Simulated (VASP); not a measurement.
# CrCuO₄: density of states by spin

CrCuO₄ (space group Cmcm, No. 63), a = 5.397 Å, b = 8.623 Å and c = 5.806 Å. A PBEsol+U calculation by VASP (7 × 7 × 6 k-points). An effective U acts on Cr d (4 eV) and Cu d (4 eV). Moments: Cu 0.7 μB, all in one direction. Other orders can lie lower. The curves are smoothed (Gaussian, σ = 0.1 eV). Projections count the spheres around the atoms.

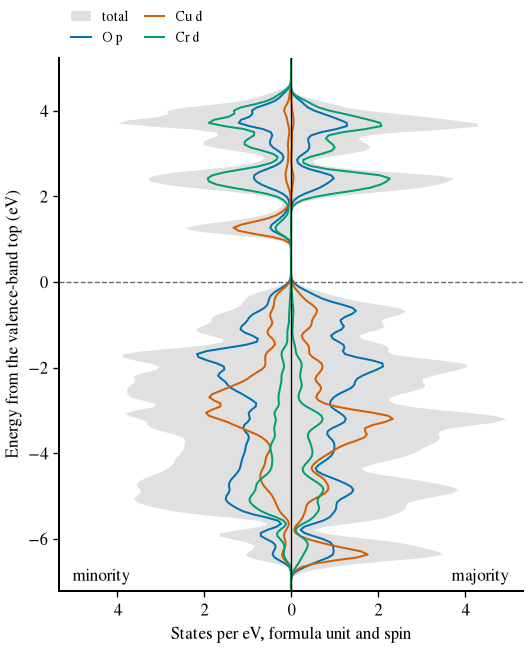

Filled majority states outnumber filled minority ones by 1.00 per formula unit: that is the net spin moment in μB. The gap is 1.1 eV wide, both spins counted. Averaged over filled and empty states, the Cu d states of the two spins are centred at −3.5 and −2.3 eV, an exchange splitting of 1.2 eV, to which U adds.

The run (VASP, SCF and DOS, PBEsol+U+D3(BJ), spin-polarised, CrCuO4, 12 atoms, k-mesh 7×7×6, cutoff 520 eV) took 13 min on 8 MPI ranks of AMD EPYC 7R43 (Zen 3), shared host.
